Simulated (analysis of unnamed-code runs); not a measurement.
# Configuration coordinates: V_Br(2) in Li₆MgBr₈

A Br vacancy (V_Br(2)) in Li₆MgBr₈ (Fm3̄m), in a supercell of 60 atoms, PBEsol. The upper curve is the defect before it captures an electron that waits at the conduction-band edge, the lower one after the capture. Points are runs on the straight line between the two relaxed structures, lines harmonic fits.

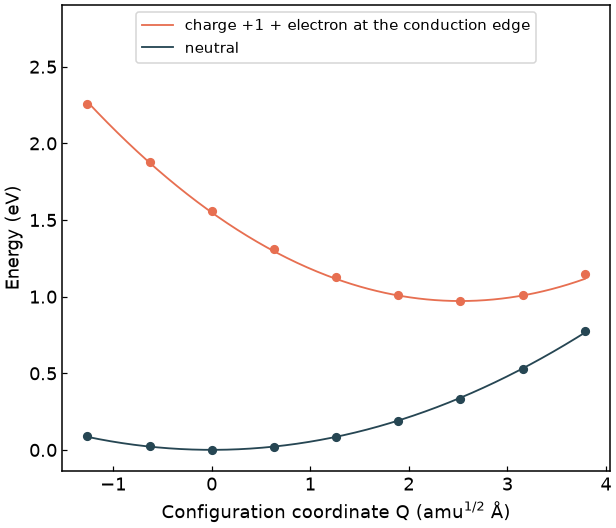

The two minima lie 2.52 amu¹ᐟ² Å apart, and the upper one is 0.97 eV higher. That 0.97 eV is the energy set free when the electron is captured; PBEsol makes gaps too small as a rule, so the true one is probably larger. The fitted curves don't cross, so no thermal barrier can be read off; the rate hangs on how far the vibrational states of the two overlap. The curvatures amount to vibrations of 21 meV below and 28 meV above; with the relaxation energies of 0.33 and 0.59 eV this gives Huang–Rhys factors of 15.7 and 21.4. Whether Li₆MgBr₈ takes this structure at room conditions isn't tested here. One effective coordinate stands for all vibrations here.

Values given without a source come from calculations.

Measured cost of this study's runs, whether or not they are used above, all on 4 threads of Intel Xeon Platinum 8259CL at 2.50GHz (Skylake/Cascade Lake), shared host:

| run | level | formula | atoms | charge | k-mesh | cutoff | runs | wall time |
| --- | --- | --- | --- | --- | --- | --- | --- | --- |
| relaxation of atoms | PBEsol | Li24Mg4Br31 | 59 | +1 | 1×1×1 | 420 eV | 1 | 22 s |
| relaxation of atoms | PBEsol, spin-polarised | Li24Mg4Br31 | 59 | 0 | 1×1×1 | 420 eV | 1 | 39 s |
| write-host-input (post-processing) | PBEsol | Li6MgBr8 | 15 | 0 | – | – | 2 | 0.64 to 0.7 s each |
| relaxation of atoms | PBEsol | Li6MgBr8 | 60 | 0 | 1×1×1 | 420 eV | 1 | 18 s |
| SCF, from a saved state | PBEsol | Li24Mg4Br31 | 59 | +1 | 1×1×1 | 420 eV | 10 | 4.2 to 9.1 s each |
| SCF, from a saved state | PBEsol, spin-polarised | Li24Mg4Br31 | 59 | 0 | 1×1×1 | 420 eV | 10 | 7.6 to 20 s each |
| SCF and fields at the nuclei, from a saved state | PBEsol, spin-polarised | Li24Mg4Br31 | 59 | 0 | 1×1×1 | 420 eV | 1 | 19 s |
| SCF | PBEsol | Li6MgBr8 | 60 | 0 | 1×1×1 | 420 eV | 1 | 12 s |
| SCF and bands | PBEsol | Li6MgBr8 | 15 | 0 | 5×5×5 | 420 eV | 1 | 16 s |
| place-levels (post-processing) | PBEsol | Li24Mg4Br31 | 59 | 0 | – | – | 1 | 0.31 s |

Each time is that of one step. Some steps read the files of earlier runs, which need not all be listed here.
